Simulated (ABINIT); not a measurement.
## GaP (P6_3mc): changed settings of a GW run in ABINIT

Aim: change inputs of a GW run on GaP (P6_3mc) and see what moves.

Calculated with ABINIT 10.8.3; LDA and many-body steps on it, plane waves.

## Step 1: The starting structure

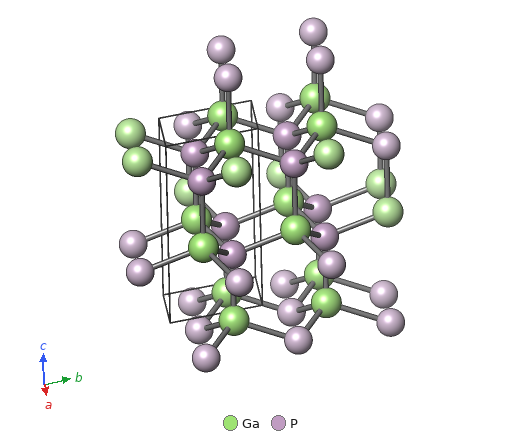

The starting structure, seen slightly off an axis (gallium green, phosphorus pink). 2×2×1 cells are drawn. Some periodic images of atoms are drawn too.

The cell and positions are those that the Materials Project relaxed with its own functionals (PBE, PBE+U or r2SCAN), kept fixed. This is not the form that GaP usually takes at ambient conditions.

## Step 2: Screening, 3×3×2 mesh, 138 bands, screening to 152.4 eV

This step: ABINIT 10.8.3; RPA screening on LDA, plane waves, norm-conserving pseudopotentials.

The RPA dielectric matrix is built and inverted for each q.

Contents of run.abi:

```
acell 3*1.0 Angstrom
rprim 
  3.841718884622 -0.000000000005 0.000000000000
  -1.920859442307 3.327026148284 0.000000000000
  0.000000000000 0.000000000000 6.332932730000
ntypat 2
znucl 31 15
natom 4
typat 1 1 2 2
xred 
  0.666666666667 0.333333333333 0.500054490000
  0.333333333333 0.666666666667 0.000054490000
  0.666666666667 0.333333333333 0.873945510000
  0.333333333333 0.666666666667 0.373945510000
pp_dirpath "pseudos"
pseudos "Ga.upf, P.upf"
ecut 45
ngkpt 3 3 2
nshiftk 1
shiftk 0 0 0
kptopt 1
chksymbreak 0
istwfk *1
occopt 1
irdwfk 1
optdriver 3
nband 138
ecuteps 5.6
inclvkb 2
awtr 1
symchi 1
indata_prefix "in"
outdata_prefix "out"
tmpdata_prefix "tmp"
```

Command:

```console
OMP_NUM_THREADS=1 mpirun -n 4 abinit run.abi > log
```

Output:

```text
.Version 10.8.3 of ABINIT. v10.8.2 released Aug 2026.

 Symmetries : space group P6_3 m c (#186); Bravais hP (primitive hexag.)
[... echo of the input left out ...]
== DATASET  1 ==================================================================
-   mpi_nproc: 4, omp_nthreads: 1 (-1 if OMP is not activated)

--- !DatasetInfo
iteration_state: {dtset: 1, }
dimensions: {natom: 4, nkpt: 6, mband: 138, nsppol: 1, nspinor: 1, nspden: 1, mpw: 7893, }
cutoff_energies: {ecut:  45.0, pawecutdg:  -1.0, }
electrons: {nelect:   5.20000000E+01, charge:   0.00000000E+00, occopt:   1.00000000E+00, tsmear:   1.00000000E-02, }

 SCREENING: Calculation of the susceptibility and dielectric matrices

 Based on a program developped by R.W. Godby, V. Olevano, G. Onida, and L. Reining.
 Incorporated in ABINIT by V. Olevano, G.-M. Rignanese, and M. Torrent.
.Using double precision arithmetic ; gwpc =  8

[... cell and pseudopotentials left out ...]
--------------------------------------------------------------------------------

 ==== K-mesh for the wavefunctions ====
 Number of points in the irreducible wedge :     6
[... list of points left out ...]
 Together with 12 symmetry operations and time-reversal symmetry
 yields    18 points in the full Brillouin Zone.

 ==== Q-mesh for the screening function ====
 Number of points in the irreducible wedge :     6
[... list of points left out ...]
 Together with 12 symmetry operations and time-reversal symmetry
 yields    18 points in the full Brillouin Zone.

 setmesh: FFT mesh size selected  =    25x   25x   50
          total number of points  =        31250

 vcoul_init : cutoff-mode = AUXILIARY_FUNCTION
 q-points for optical limit:   1
     1)      0.000010    0.000020    0.000030

- screening: taking advantage of time-reversal symmetry
- Maximum band index for partially occupied states nbvw = 26
- Remaining bands to be divided among processors   nbcw = 112
- Number of bands treated by each node ~28

 Number of electrons calculated from density =   52.0000; Expected =   52.0000
 average of density, n =  0.095196
 r_s =    1.3586
 omega_plasma =   29.7622 [eV]

 calculating chi0 at frequencies [eV] :
  1    0.000000E+00    0.000000E+00
  2    0.000000E+00    2.976224E+01

--------------------------------------------------------------------------------
  q-point number  1        q = ( 0.000000, 0.000000, 0.000000) [r.l.u.]
--------------------------------------------------------------------------------
[... chi0 elements left out ...]
 For q-point:  0.000010 0.000020 0.000030
  dielectric constant =  21.6333
  dielectric constant without local fields =  23.6218

  Average fulfillment of the sum rule on Im[epsilon] for q-point    1 :     38.22  [%]
[... wings left out ...]
  q-point number  2        q = ( 0.333333, 0.000000, 0.000000) [r.l.u.]
--------------------------------------------------------------------------------
[... chi0 elements left out ...]
  Average fulfillment of the sum rule on Im[epsilon] for q-point    2 :     40.45  [%]

 [... 4 further q-points ...]
```

Wall time 77 s (4 MPI ranks of Intel Xeon Platinum 8488C (Sapphire Rapids), shared host); peak memory 1.2 GiB; 5.1 min of CPU time.

Numbers from this step:

| Quantity | Value |
| --- | --- |
| ε∞ with local fields, on this mesh, along the program's q direction | 21.63 |
| the same without local fields | 23.62 |
| plasma frequency | 29.76 eV |
| plane waves in the screening matrix | 337 |

Local fields lower ε∞ by 8 %. On a Γ-centred mesh this coarse the value itself is usually too large, while a short band sum pulls it down.

## Step 3: Base

The self-energy is evaluated for the states that the input lists, and the levels follow from it, in one-shot runs by the linearised quasiparticle equation.

This step: G0W0 on LDA, plane waves, norm-conserving pseudopotentials.

run.abi: that of step 2 with these lines changed.

```diff
@@ -25,8 +25,15 @@
 irdwfk 1
-optdriver 3
+optdriver 4
 nband 138
+gwcalctyp 0
+ecutsigx 45
+symsigma 1
+nkptgw 1
+kptgw 
+  0.0000000000 0.0000000000 0.0000000000
+bdgw 
+  25 28
 ecuteps 5.6
-inclvkb 2
-awtr 1
-symchi 1
+irdscr 1
+ppmodel 1
 indata_prefix "in"
```

Output:

```text
.Version 10.8.3 of ABINIT. v10.8.2 released Aug 2026.

 Symmetries : space group P6_3 m c (#186); Bravais hP (primitive hexag.)
[... echo of the input left out ...]
== DATASET  1 ==================================================================
-   mpi_nproc: 4, omp_nthreads: 1 (-1 if OMP is not activated)

--- !DatasetInfo
iteration_state: {dtset: 1, }
dimensions: {natom: 4, nkpt: 6, mband: 138, nsppol: 1, nspinor: 1, nspden: 1, mpw: 7893, }
cutoff_energies: {ecut:  45.0, pawecutdg:  -1.0, }
electrons: {nelect:   5.20000000E+01, charge:   0.00000000E+00, occopt:   1.00000000E+00, tsmear:   1.00000000E-02, }

 SIGMA: Calculation of the GW corrections

 Based on a program developped by R.W. Godby, V. Olevano, G. Onida, and L. Reining.
 Incorporated in ABINIT by V. Olevano, G.-M. Rignanese, and M. Torrent.
.Using double precision arithmetic ; gwpc =  8

[... cell and pseudopotentials left out ...]
--------------------------------------------------------------------------------

 ==== K-mesh for the wavefunctions ====
 Number of points in the irreducible wedge :     6
[... list of points left out ...]
 Together with 12 symmetry operations and time-reversal symmetry
 yields    18 points in the full Brillouin Zone.

 ==== Q-mesh for screening function ====
 Number of points in the irreducible wedge :     6
[... list of points left out ...]
 Together with 12 symmetry operations and time-reversal symmetry
 yields    18 points in the full Brillouin Zone.

 vcoul_init : cutoff-mode = AUXILIARY_FUNCTION
 q-points for optical limit:   1
     1)      0.000010    0.000020    0.000030
 setmesh: FFT mesh size selected  =    45x   45x   80
          total number of points  =       162000

 Number of electrons calculated from density =   52.0000; Expected =   52.0000
 average of density, n =  0.095196
 r_s =    1.3586
 omega_plasma =   29.7622 [eV]

 === KS Band Gaps ===
  >>>> For spin  1
   Minimum direct gap =   1.1884 [eV], located at k-point      :   0.0000  0.0000  0.0000
   Fundamental gap    =   1.1884 [eV], Top of valence bands at :   0.0000  0.0000  0.0000
                                       Bottom of conduction at :   0.0000  0.0000  0.0000
 SIGMA fundamental parameters:
 PLASMON POLE MODEL  1
 number of plane-waves for SigmaX                 7825
 number of plane-waves for SigmaC and W            337
 number of plane-waves for wavefunctions          7825
 number of bands                                   138
 number of independent spin polarizations            1
 number of spinorial components                      1
 number of k-points in IBZ                           6
 number of q-points in IBZ                           6
 number of symmetry operations                      12
 number of k-points in BZ                           18
 number of q-points in BZ                           18
 number of frequencies for dSigma/dE                 9
 frequency step for dSigma/dE [eV]                0.25
 number of omega for Sigma on real axis              0
 max omega for Sigma on real axis  [eV]           0.00
 zcut for avoiding poles [eV]                     0.10

 EPSILON^-1 parameters (SCR file):
 dimension of the eps^-1 matrix on file            337
 dimension of the eps^-1 matrix used               337
 number of plane-waves for wavefunctions          7825
 number of bands                                   138
 number of q-points in IBZ                           6
 number of frequencies                               2
 number of real frequencies                          1
 number of imag frequencies                          1

 matrix elements of self-energy operator (all in [eV])

 Perturbative Calculation

--- !SelfEnergy_ee
iteration_state: {dtset: 1, }
kpoint     : [   0.000,    0.000,    0.000, ]
spin       : 1
KS_gap     :    1.188
QP_gap     :    2.199
Delta_QP_KS:    1.010
data: !SigmaeeData |
     Band     E0 <VxcDFT>   SigX SigC(E0)      Z dSigC/dE  Sig(E)    E-E0       E
       25   5.178 -13.249 -15.208   1.462   0.782  -0.279 -13.637  -0.388   4.790
       26   5.178 -13.249 -15.208   1.462   0.782  -0.279 -13.637  -0.388   4.790
       27   6.366 -12.238  -7.446  -4.012   0.797  -0.254 -11.616   0.622   6.988
       28   6.783 -13.132  -8.164  -4.090   0.790  -0.266 -12.439   0.693   7.476

== END DATASET(S) ==============================================================
================================================================================

 -outvars: echo values of variables after computation  --------
           etotal      0.0000000000E+00
            nband         138
             nkpt           6
          spgroup         186
 [... the other variables as echoed above ...]

 Calculation completed.
```

Wall time 16 s (4 MPI ranks); peak memory 1.1 GiB; 63 s of CPU time.

Numbers from this step:

- G0W0 gap on the points computed: 2.198 eV
- starting gap on the mesh: 1.189 eV
- k of the valence top: 0, 0, 0
- k of the conduction bottom: 0, 0, 0
- Z at the valence top: 0.782
- Z at the conduction bottom: 0.797
- least direct G0W0 gap on the computed points: 2.198 eV

The gap on the mesh goes from 1.19 eV to 2.20 eV, a correction of +1.01 eV.

## Step 4: Coulomb singularity

run.abi: that of step 3 with these lines changed.

```diff
@@ -38,2 +38,3 @@
 ppmodel 1
+gw_icutcoul 3
 indata_prefix "in"
```

Output:

```text
.Version 10.8.3 of ABINIT. v10.8.2 released Aug 2026.

 Symmetries : space group P6_3 m c (#186); Bravais hP (primitive hexag.)
[... echo of the input left out ...]
== DATASET  1 ==================================================================
-   mpi_nproc: 4, omp_nthreads: 1 (-1 if OMP is not activated)

--- !DatasetInfo
iteration_state: {dtset: 1, }
dimensions: {natom: 4, nkpt: 6, mband: 138, nsppol: 1, nspinor: 1, nspden: 1, mpw: 7893, }
cutoff_energies: {ecut:  45.0, pawecutdg:  -1.0, }
electrons: {nelect:   5.20000000E+01, charge:   0.00000000E+00, occopt:   1.00000000E+00, tsmear:   1.00000000E-02, }

 SIGMA: Calculation of the GW corrections

 Based on a program developped by R.W. Godby, V. Olevano, G. Onida, and L. Reining.
 Incorporated in ABINIT by V. Olevano, G.-M. Rignanese, and M. Torrent.
.Using double precision arithmetic ; gwpc =  8

[... cell and pseudopotentials left out ...]
--------------------------------------------------------------------------------

 ==== K-mesh for the wavefunctions ====
 Number of points in the irreducible wedge :     6
[... list of points left out ...]
 Together with 12 symmetry operations and time-reversal symmetry
 yields    18 points in the full Brillouin Zone.

 ==== Q-mesh for screening function ====
 Number of points in the irreducible wedge :     6
[... list of points left out ...]
 Together with 12 symmetry operations and time-reversal symmetry
 yields    18 points in the full Brillouin Zone.

 vcoul_init : cutoff-mode = CRYSTAL
 q-points for optical limit:   1
     1)      0.000010    0.000020    0.000030
 setmesh: FFT mesh size selected  =    45x   45x   80
          total number of points  =       162000

 Number of electrons calculated from density =   52.0000; Expected =   52.0000
[...]
number of k-points in IBZ                           6
 number of q-points in IBZ                           6
 number of symmetry operations                      12
 number of k-points in BZ                           18
 number of q-points in BZ                           18
 number of frequencies for dSigma/dE                 9
 frequency step for dSigma/dE [eV]                0.25
 number of omega for Sigma on real axis              0
 max omega for Sigma on real axis  [eV]           0.00
 zcut for avoiding poles [eV]                     0.10

 EPSILON^-1 parameters (SCR file):
 dimension of the eps^-1 matrix on file            337
 dimension of the eps^-1 matrix used               337
 number of plane-waves for wavefunctions          7825
 number of bands                                   138
 number of q-points in IBZ                           6
 number of frequencies                               2
 number of real frequencies                          1
 number of imag frequencies                          1

 matrix elements of self-energy operator (all in [eV])

 Perturbative Calculation

--- !SelfEnergy_ee
iteration_state: {dtset: 1, }
kpoint     : [   0.000,    0.000,    0.000, ]
spin       : 1
KS_gap     :    1.188
QP_gap     :    2.197
Delta_QP_KS:    1.008
data: !SigmaeeData |
     Band     E0 <VxcDFT>   SigX SigC(E0)      Z dSigC/dE  Sig(E)    E-E0       E
       25   5.178 -13.249 -14.969   1.348   0.785  -0.273 -13.541  -0.292   4.886
       26   5.178 -13.249 -14.969   1.348   0.785  -0.273 -13.541  -0.292   4.886
       27   6.366 -12.238  -7.446  -3.898   0.801  -0.248 -11.522   0.716   7.083
       28   6.783 -13.132  -8.164  -3.976   0.794  -0.260 -12.345   0.787   7.570

== END DATASET(S) ==============================================================
================================================================================

 -outvars: echo values of variables after computation  --------
           etotal      0.0000000000E+00
            nband         138
             nkpt           6
          spgroup         186
 [... the other variables as echoed above ...]

 Calculation completed.
```

It took 16 s on 4 MPI ranks; peak memory 1.1 GiB; 61 s of CPU time.

This step gave:

```
G0W0 gap on the points computed              : 2.197 eV
starting gap on the mesh                     : 1.189 eV
k of the valence top                         : 0, 0, 0
k of the conduction bottom                   : 0, 0, 0
Z at the valence top                         : 0.785
Z at the conduction bottom                   : 0.801
least direct G0W0 gap on the computed points : 2.197 eV
```

Against G0W0 in ABINIT (3×3×2 mesh, 138 bands, screening to 152.4 eV, Godby-Needs plasmon pole), the gap moves by −0.001 eV.

## Step 5: The runs together

Times are wall times on 4 MPI ranks of Intel Xeon Platinum 8488C (Sapphire Rapids), shared host, good to a factor of about two. A run's time includes the screening step that it read.

```
                run   mesh  bands  screening cutoff (eV)  DFT gap (eV)  gap on the mesh (eV)  direct (eV)  ε∞ used  time
               base  3×3×2    138                  152.4         1.189                 2.198        2.198    21.63  93 s
Coulomb singularity  3×3×2    138                  152.4         1.189                 2.197        2.197    21.63  93 s
```

## Step 6: What came out

* base: 2.198 eV
* Coulomb singularity: 2.197 eV
* known limits: not at the basis limit; no spin-orbit coupling; coarse k mesh

**Reading.** Coulomb singularity: −0.001 eV against base (keys changed: gw_icutcoul). Bands and cutoff are finite, so the gap is not at the basis limit. The miss can reach some tenths of an eV and take either sign; the mesh is an error of its own. In the G0W0 runs levels were corrected at 1 k point alone, so a gap called «on the mesh» is the least over those, and an edge elsewhere would be missed. The 3×3×2 mesh is coarse for this cell, which bears on the long-range parts of exchange and screening. The many-body steps are scalar-relativistic: spin-orbit coupling is not in them.

[Paths, hosts, dates, memory and timing lines, banners, echoed tables and standing remarks are left out of the program output.]

[Logs are printed without paths, hosts, clocks, repeated set-up lines and the standing remarks that a program may print on its own settings, such as how far it seeks lower states.]

[Runs of the session that timed out or met a known fault of the program may be left out.]

[Hosts, paths, dates, database ids (printed as entryN), source tags and the programs' standing remarks are cut or masked in the printed files.]

[G0W0 gaps are taken among the corrected bands and points alone; a level outside them can change the order at an edge.]

[Where the unnamed code stands beside ABINIT at settings called matched, ABINIT's density can come from a denser mesh and the files from another edition; pairs whose starting gaps differed by over 0.03 eV were left out, so agreement reads better than it is.]
